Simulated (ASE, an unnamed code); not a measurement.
# How settings change the result for GeNCa3/GeOCa3 superlattice along [110] (50 atoms), part 3 of 3

Aim: see how far forces, energy and pressure of GeNCa3/GeOCa3 superlattice along [110] (50 atoms) move when the settings change, and what each change costs. A setting counts as converged where the r.m.s. difference of forces stays under 1 % of the r.m.s. force.

unnamed code; Kohn-Sham DFT, PBE, PAW (set soft_2), plane waves.

The cell: 10 Ge, 4 N, 30 Ca and 6 O. The cell is under 6 Å thick along one periodic direction. The host structure and its lattice constant were typed by rule, without a check against the phase diagram.

So far. Step 7 (Accuracy high): Forces differ from the reference by 0.03 meV/Å r.m.s., 0.018 % of their size, well within a tolerance of 1 %. Step 8 (RPW86 exchange with PBE correlation+rVV10): Forces differ from the reference by 11 meV/Å r.m.s., 6.6 % of their size; the pressure by -0.021 GPa.

## 10. The reference in detail

With the settings judged, the reference run is read for its physics.

Length of the force by element:

| element | coordination | atoms | mean length of the force (eV/Å) | spread | least | most |
| --- | --- | --- | --- | --- | --- | --- |
| Ca | all | 30 | 0.236 | 0.167 | 0.0357 | 0.767 |
| Ge | all | 10 | 0.205 | 0.128 | 0.0364 | 0.408 |
| N | all | 4 | 0.255 | 0.105 | 0.129 | 0.388 |
| O | all | 6 | 0.311 | 0.0688 | 0.223 | 0.425 |

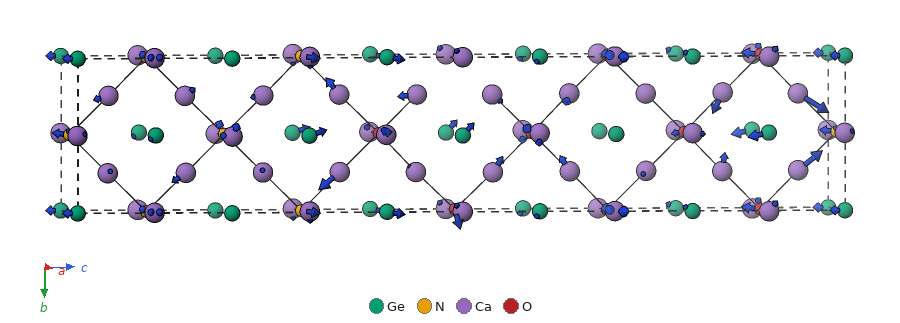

Forces as arrows; the longest in the cell is 0.767 eV/Å. Bonds to atoms that aren't drawn are left out. Some periodic images of atoms are drawn too.

By region:

| region | atoms | mean length of the force (eV/Å) |
| --- | --- | --- |
| GeNCa3 | 20 | 0.209 |
| GeOCa3 | 30 | 0.262 |

States in the cell by windows of 1 eV, zero at the Fermi level; the larger projections on atomic orbitals stand beside the total:

| from (eV) | to (eV) | total | GeOCa3 | GeNCa3 | Ge p | O p | Ca s | N p |
| --- | --- | --- | --- | --- | --- | --- | --- | --- |
| -14 | -13 | 0.0 | 0.0 | 0.0 | 0.0 | 0.0 | 0.0 | 0.0 |
| -13 | -12 | 0.2 | 0.0 | 0.2 | 0.0 | 0.0 | 0.0 | 0.0 |
| -12 | -11 | 7.6 | 0.1 | 7.4 | 0.0 | 0.0 | 0.7 | 0.0 |
| -11 | -10 | 0.2 | 0.0 | 0.2 | 0.0 | 0.0 | 0.0 | 0.0 |
| -10 | -8 | 0.0 | 0.0 | 0.0 | 0.0 | 0.0 | 0.0 | 0.0 |
| -8 | -7 | 13.1 | 10.2 | 2.8 | 0.0 | 0.0 | 2.4 | 0.0 |
| -7 | -6 | 6.8 | 1.6 | 5.1 | 0.0 | 0.0 | 0.7 | 0.0 |
| -6 | -5 | 5.3 | 5.0 | 0.0 | 0.1 | 4.4 | 0.5 | 0.0 |
| -5 | -4 | 27.6 | 26.0 | 0.3 | 0.3 | 24.0 | 1.3 | 0.1 |
| -4 | -3 | 3.1 | 2.9 | 0.0 | 0.0 | 2.8 | 0.0 | 0.0 |
| -3 | -2 | 14.2 | 5.1 | 8.2 | 5.0 | 0.2 | 3.0 | 4.6 |
| -2 | -1 | 29.1 | 15.2 | 11.4 | 14.4 | 0.7 | 3.8 | 6.9 |
| -1 | 0 | 36.5 | 11.2 | 20.2 | 21.9 | 0.1 | 1.1 | 7.8 |
| 0 | 1 | 5.6 | 1.4 | 2.9 | 3.1 | 0.0 | 0.7 | 0.3 |
| 1 | 2 | 21.5 | 4.8 | 0.9 | 0.7 | 0.3 | 4.4 | 0.0 |
| 2 | 3 | 47.8 | 6.7 | 3.1 | 1.3 | 0.4 | 6.8 | 0.3 |

Between -26 and -14 eV lie 292 more states.

The stored curve holds about 436 of the 496 electrons; the rest, give or take the few that broadening carries across the Fermi level, lie in deeper levels below its range.

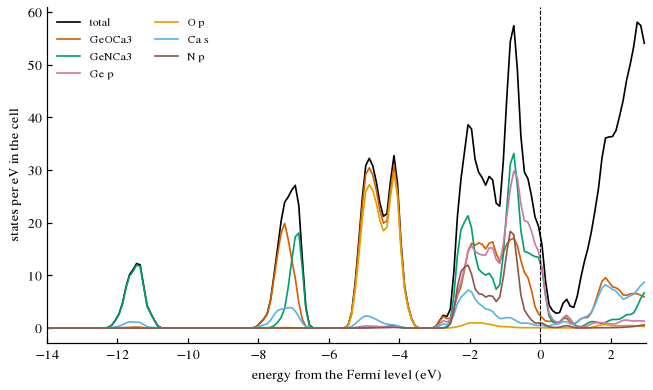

Total and projected density of states, with the broadening of the input.

The levels nearest the highest filled one (over half full), pooled over k-points and spins:

| level less the highest filled one (eV) | occupation |
| --- | --- |
| -0.0546 | 1.82 |
| -0.0463 | 1.76 |
| -0.0164 | 1.39 |
| -0.0052 | 1.18 |
| -5.0e-4 | 1.09 |
| 0 | 1.08 |
| 0.0616 | 0.182 |
| 0.0674 | 0.147 |
| 0.0691 | 0.138 |
| 0.0821 | 0.084 |
| 0.242 | 0 |
| 0.392 | 0 |

Planar average of the electrostatic potential energy along the normal, with the Fermi level as zero, after a running mean with a triangular window 4 Å wide at its base:

| height (Å) | potential energy (eV) |
| --- | --- |
| 0.0 | -4.45 |
| 1.3 | -4.24 |
| 2.7 | -4.26 |
| 4.0 | -4.25 |
| 5.4 | -4.27 |
| 6.7 | -4.42 |
| 8.1 | -4.24 |
| 9.4 | -4.31 |
| 10.7 | -4.45 |
| 12.1 | -4.70 |
| 13.4 | -5.08 |
| 14.8 | -5.10 |
| 16.1 | -5.19 |
| 17.3 | -5.34 |
| 18.7 | -5.30 |
| 20.0 | -5.40 |
| 21.3 | -5.33 |
| 22.7 | -5.33 |
| 24.0 | -5.28 |
| 25.4 | -5.26 |
| 26.7 | -5.37 |
| 28.1 | -5.14 |
| 29.4 | -5.06 |
| 30.7 | -5.05 |
| 32.1 | -4.68 |
| 33.4 | -4.46 |

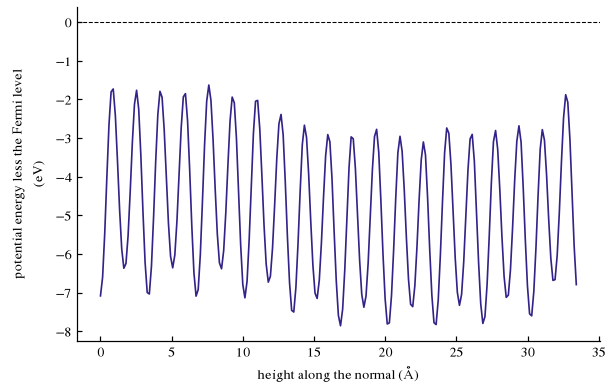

Planar average of the electrostatic potential energy; the dashed line is the Fermi level.

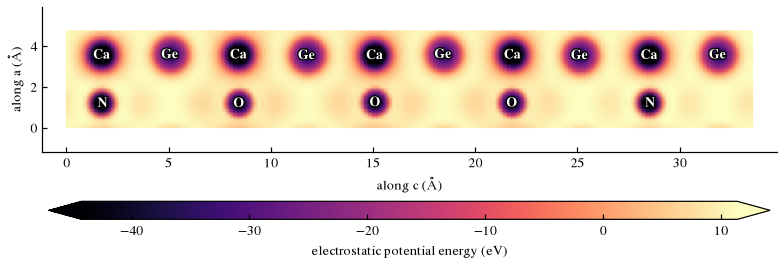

Electrostatic potential energy in the ca plane at fractional y = 0.000, with atoms of Ge and N and Ca and O within 0.2 Å of it. With pseudopotentials it is smooth inside the atoms' cores, unlike the true potential. The map starts off the cell's origin, so that atoms lie inside it.

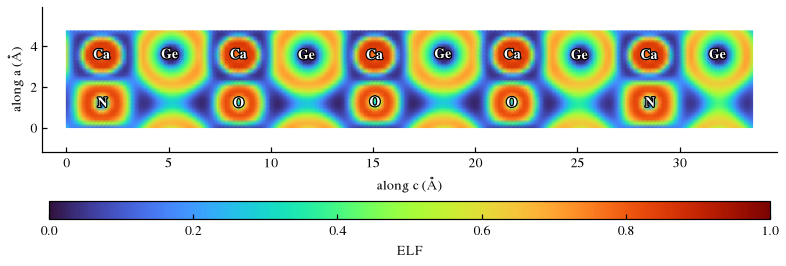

ELF in the ca plane at fractional y = 0.000, with atoms of Ge and N and Ca and O within 0.2 Å of it. It is the smooth field of the valence electrons, not physical close to the nuclei. The map starts off the cell's origin, so that atoms lie inside it.

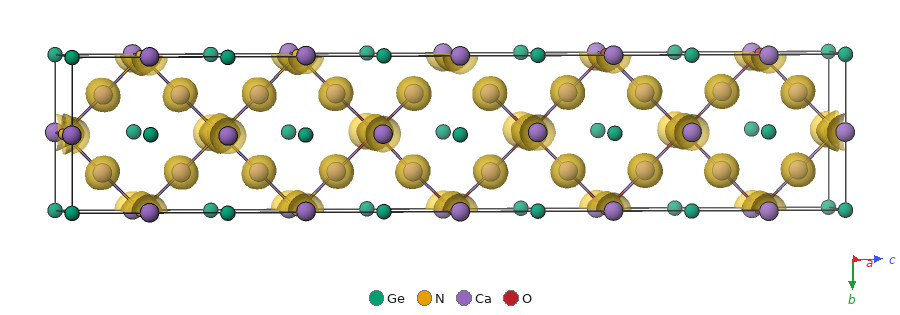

Surface of ELF = 0.79. Bonds to atoms that aren't drawn are left out.

Within 0.4 eV of the Fermi level the largest share is Ge p (87 % of the projected weight).

## 11. Distances and neighbours

These statistics describe the geometry on which the runs were made.

Density 3.26 g/cm³, 21.23 Å³ an atom.

g(r), total and by pair (bins of 0.2 Å):

| r (Å) | total | Ca-Ca | Ca-Ge | Ca-O | Ca-N | Ge-Ge | Ge-O |
| --- | --- | --- | --- | --- | --- | --- | --- |
| 2.30 | 3.33 | 0.00 | 0.00 | 13.50 | 14.40 | 0.00 | 0.00 |
| 2.50 | 0.29 | 0.00 | 0.00 | 1.59 | 0.60 | 0.00 | 0.00 |
| 2.70 | 0.00 | 0.00 | 0.00 | 0.00 | 0.00 | 0.00 | 0.00 |
| 2.90 | 0.00 | 0.00 | 0.00 | 0.00 | 0.00 | 0.00 | 0.00 |
| 3.10 | 0.00 | 0.00 | 0.00 | 0.00 | 0.00 | 0.00 | 0.00 |
| 3.30 | 6.98 | 9.62 | 14.59 | 0.00 | 0.00 | 0.00 | 0.00 |
| 3.50 | 0.26 | 0.40 | 0.48 | 0.00 | 0.00 | 0.00 | 0.00 |
| 3.70 | 0.00 | 0.00 | 0.00 | 0.00 | 0.00 | 0.00 | 0.00 |
| 3.90 | 0.00 | 0.00 | 0.00 | 0.00 | 0.00 | 0.00 | 0.00 |
| 4.10 | 1.61 | 0.00 | 0.00 | 0.00 | 0.00 | 0.00 | 20.15 |
| 4.30 | 0.00 | 0.00 | 0.00 | 0.00 | 0.00 | 0.00 | 0.00 |
| 4.50 | 0.00 | 0.00 | 0.00 | 0.00 | 0.00 | 0.00 | 0.00 |
| 4.70 | 2.23 | 3.69 | 0.00 | 0.00 | 0.00 | 11.28 | 0.00 |
| 4.90 | 0.03 | 0.08 | 0.00 | 0.00 | 0.00 | 0.00 | 0.00 |
| 5.10 | 0.00 | 0.00 | 0.00 | 0.00 | 0.00 | 0.00 | 0.00 |
| 5.30 | 2.90 | 0.00 | 0.00 | 12.08 | 12.00 | 0.00 | 0.00 |
| 5.50 | 0.00 | 0.00 | 0.00 | 0.00 | 0.00 | 0.00 | 0.00 |
| 5.70 | 2.60 | 3.63 | 5.35 | 0.00 | 0.00 | 0.00 | 0.00 |
| 5.90 | 2.22 | 3.06 | 4.68 | 0.00 | 0.00 | 0.00 | 0.00 |
| 6.10 | 0.00 | 0.00 | 0.00 | 0.00 | 0.00 | 0.00 | 0.00 |
| 6.30 | 0.00 | 0.00 | 0.00 | 0.00 | 0.00 | 0.00 | 0.00 |
| 6.50 | 0.00 | 0.00 | 0.00 | 0.00 | 0.00 | 0.00 | 0.00 |
| 6.70 | 2.26 | 3.77 | 0.00 | 0.00 | 0.00 | 11.30 | 0.00 |
| 6.90 | 0.00 | 0.00 | 0.00 | 0.00 | 0.00 | 0.00 | 0.00 |
| 7.10 | 2.01 | 0.00 | 0.00 | 8.39 | 8.36 | 0.00 | 0.00 |
| 7.30 | 0.01 | 0.02 | 0.03 | 0.00 | 0.00 | 0.00 | 0.00 |
| 7.50 | 2.88 | 4.00 | 6.00 | 0.00 | 0.00 | 0.00 | 0.00 |
| 7.70 | 0.03 | 0.00 | 0.00 | 0.00 | 0.00 | 0.00 | 0.58 |

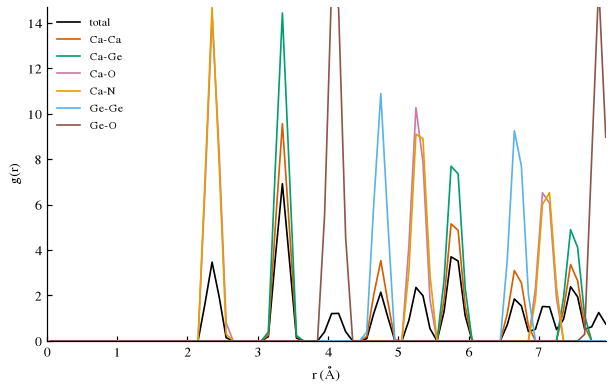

Pair distribution functions, lightly smoothed, with peaks cut at 14.

Bonds by pair of elements; cutoffs follow the first minimum of g(r), held within bounds set by covalent radii, and pairs that aren't listed don't count as bonded:

| pair A-B | cutoff (Å) | bonds | mean length (Å) | spread (Å) | shortest (Å) | B about A | A about B |
| --- | --- | --- | --- | --- | --- | --- | --- |
| Ca-Ge | 3.77 | 120 | 3.35 | 0.031 | 3.27 | 4 | 12 |
| Ca-O | 2.83 | 36 | 2.37 | 0.028 | 2.30 | 1.2 | 6 |
| Ca-N | 2.89 | 24 | 2.37 | 0.016 | 2.34 | 0.8 | 6 |

How many atoms have how many bonded neighbours:

| element | mean | 6 | 12 |
| --- | --- | --- | --- |
| Ca | 6 | 30 | 0 |
| Ge | 12 | 0 | 10 |
| N | 6 | 4 | 0 |
| O | 6 | 6 | 0 |

Bond angles (no mean is given where the spread exceeds 20°):

| angle | count | mean (°) | spread (°) |
| --- | --- | --- | --- |
| Ge-Ca-Ge | 180 | - | - |
| Ge-Ca-O | 144 | 90 | 0.9 |
| Ge-Ca-N | 96 | 90 | 0.7 |
| Ca-O-Ca | 90 | - | - |
| Ca-N-Ca | 60 | - | - |

With the cutoffs above, all Ca atoms have 6, all Ge atoms have 12, all N atoms have 6 and all O atoms have 6 bonded neighbours.

A closer look about Ca49, which bears the longest force: 15 atoms, nearest first, numbered in the order of the input, with positions taken from that point.

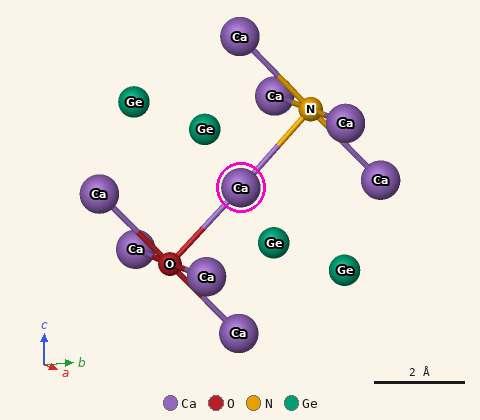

The atoms of the table, within 3.4 Å (arrows a, b, c point along x, y, z); some may hide others; the central atom is ringed.

| atom | x | y | z | distance (Å) | bonds | Fx | Fy | Fz (eV/Å) |
| --- | --- | --- | --- | --- | --- | --- | --- | --- |
| Ca49 | 0.00 | 0.00 | 0.00 | 0.00 | 6 | -0.068 | 0.401 | 0.651 |
| O42 | -0.01 | -1.68 | -1.65 | 2.36 | 6 | -0.022 | -0.050 | -0.374 |
| N47 | -0.01 | 1.66 | 1.70 | 2.37 | 6 | -0.052 | -0.036 | -0.318 |
| Ge46 | 2.34 | 1.63 | -1.64 | 3.29 | 12 | 0.032 | 0.086 | -0.398 |
| Ca45 | 0.01 | -0.05 | -3.29 | 3.29 | 6 | -0.084 | 0.366 | -0.163 |
| Ca43 | 2.35 | -1.65 | -1.63 | 3.30 | 6 | 0.075 | -0.126 | 0.089 |
| Ge46 | -2.38 | 1.63 | -1.64 | 3.32 | 12 | 0.032 | 0.086 | -0.398 |
| Ca50 | -0.01 | 3.32 | 0.01 | 3.32 | 6 | -0.045 | -0.379 | 0.486 |
| Ca43 | -2.38 | -1.65 | -1.63 | 3.32 | 6 | 0.075 | -0.126 | 0.089 |
| Ca48 | 2.35 | 1.65 | 1.68 | 3.33 | 6 | 0.047 | -0.014 | 0.049 |
| Ge1 | 2.32 | -1.68 | 1.70 | 3.33 | 12 | 0.085 | -0.003 | -0.267 |
| Ca48 | -2.38 | 1.65 | 1.68 | 3.35 | 6 | 0.047 | -0.014 | 0.049 |
| Ca50 | -0.01 | -3.36 | 0.01 | 3.36 | 6 | -0.045 | -0.379 | 0.486 |
| Ge1 | -2.41 | -1.68 | 1.70 | 3.40 | 12 | 0.085 | -0.003 | -0.267 |
| Ca5 | -0.04 | -0.01 | 3.41 | 3.42 | 6 | 0.024 | 0.057 | -0.206 |

The column of bonds counts only the pairs Ca-Ge within 3.77 Å, Ca-O within 2.83 Å, Ca-N within 2.89 Å; other neighbours, such as metal atoms beside each other in a compound, aren't counted, and periodic images can show an atom twice.

## 12. What came out

```yaml
free_energy_per_atom: -2048.8565 eV/atom
density: 3.255 g/cm³
pressure: 1.255 GPa
r_m_s_force_component: 0.1635 eV/Å
wall_time_of_the_7_dft_runs: 17 min
```

**Reading.** Tightening the reference moves its forces by 0.024 % with a cutoff of 600 eV, 8.7 % with the k-mesh 4×3×2 and 0.018 % with the preset high at the same cutoff, so it isn't converged in k-sampling. Of the other numerical variants, cutoff 250 eV (6.6 %) lies over 1 %. Among the changes of functional, dispersion, potentials or spin set against this reference, rPW86 exchange with PBE correlation+rVV10 moves the forces most, by 11 meV/Å r.m.s. (6.6 %).

In the run with spin polarised: the cell holds a total moment of 1.05 μB. In the reference run: 12 levels are partly filled, by over 2 % (on the run's k-points): at this level the cell shows no clear gap. Levels of broken or missing bonds inside a gap of the host would look the same. With the cutoffs above, all Ca atoms have 6, all Ge atoms have 12, all N atoms have 6 and all O atoms have 6 bonded neighbours.

What to keep in mind: In the spin-polarised runs the search for a state of lower energy was switched off. The geometry was built by rule, was displaced at random and isn't relaxed at this level: its force components are 0.16 eV/Å r.m.s.

Measured cost of this study's runs, whether or not they are used above (unnamed code, Ca15Ge5N2O3, 50 atoms), all on 4 threads of Arm Neoverse V2, shared host:

| run | level | k-mesh | cutoff | runs | wall time |
| --- | --- | --- | --- | --- | --- |
| SCF and DOS | PBE | 3×2×1 | 420 eV | 2 | 93 s to 1.9 min each |
| SCF and DOS (altered settings) | PBE | 3×2×1 | 250 eV | 1 | 52 s |
| SCF and DOS | PBE | 4×3×2 | 420 eV | 1 | 4.8 min |
| SCF and DOS | PBE, spin-polarised | 3×2×1 | 420 eV | 1 | 4.3 min |
| SCF and DOS | PBE | 3×2×1 | 600 eV | 1 | 2.2 min |
| SCF and DOS | – | 3×2×1 | 420 eV | 1 | 1.8 min |

[Logs are printed without paths, hosts, clocks, repeated set-up lines and the standing remarks that a program may print on its own settings, such as how far it seeks lower states.]

[Hosts, paths, dates, database ids (printed as entryN), source tags and the programs' standing remarks are cut or masked in the printed files.]
